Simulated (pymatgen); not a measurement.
# Ni₃Bi₂S₂: X-ray and neutron lines compared

Ni₃Bi₂S₂, cubic, space group I2₁3 (No. 199); a = 7.989 Å (computed by DFT). The two patterns below are simulations from the same structure, for Fe Kα radiation (1.9373 Å) and neutrons of 1.225 Å (without magnetic scattering). The axis Q = 4π sin θ/λ doesn’t depend on the wavelength, so lines of the same planes stand at the same place.

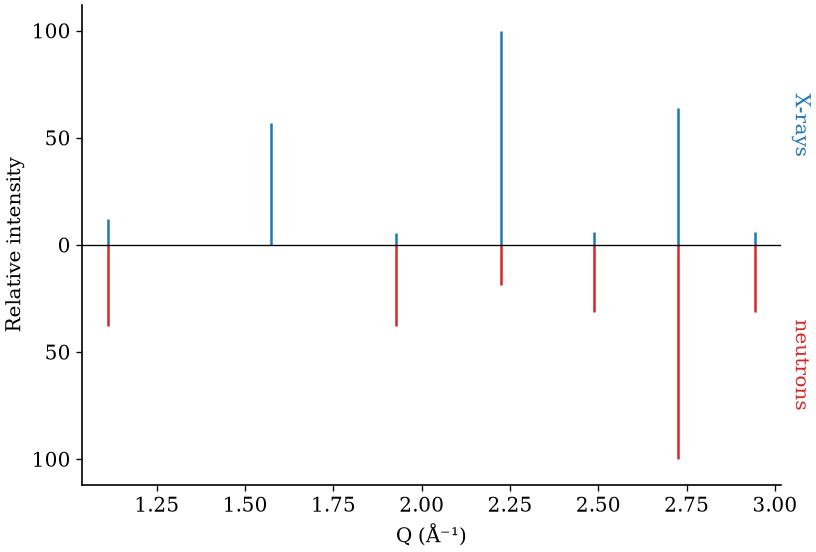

In the range that both cover, (220) (d = 2.825 Å) is the strongest line with X-rays and (222) (d = 2.306 Å) with neutrons. (222) goes from 64 % with X-rays to 100 % with neutrons. (220) goes from 100 % with X-rays to 19 % with neutrons. X-rays scatter from electrons, so Bi with 83 of them outweighs S with 16, and the atoms' scattering falls off towards high Q. Neutrons scatter from nuclei, without such a fall-off, and with scattering lengths that have nothing to do with the number of electrons: 8.5 fm for Bi, 10.3 fm for Ni and 2.8 fm for S. The X-ray pattern was computed with B factors of 0.6 to 0.9 Å², the neutron pattern with the atoms at rest. Both patterns are scaled to their strongest line in the range shown; lines under about 0.5 % are missing. Whether Ni₃Bi₂S₂ takes this structure at room conditions isn't tested here.

Measured cost of the runs behind these results (pymatgen, Ni3Bi2S2), all on 1 thread of Arm Neoverse V2, shared host:

| run | wall time |
| --- | --- |
| X-ray powder pattern | 1.3 s |
| neutron powder pattern | 1.3 s |
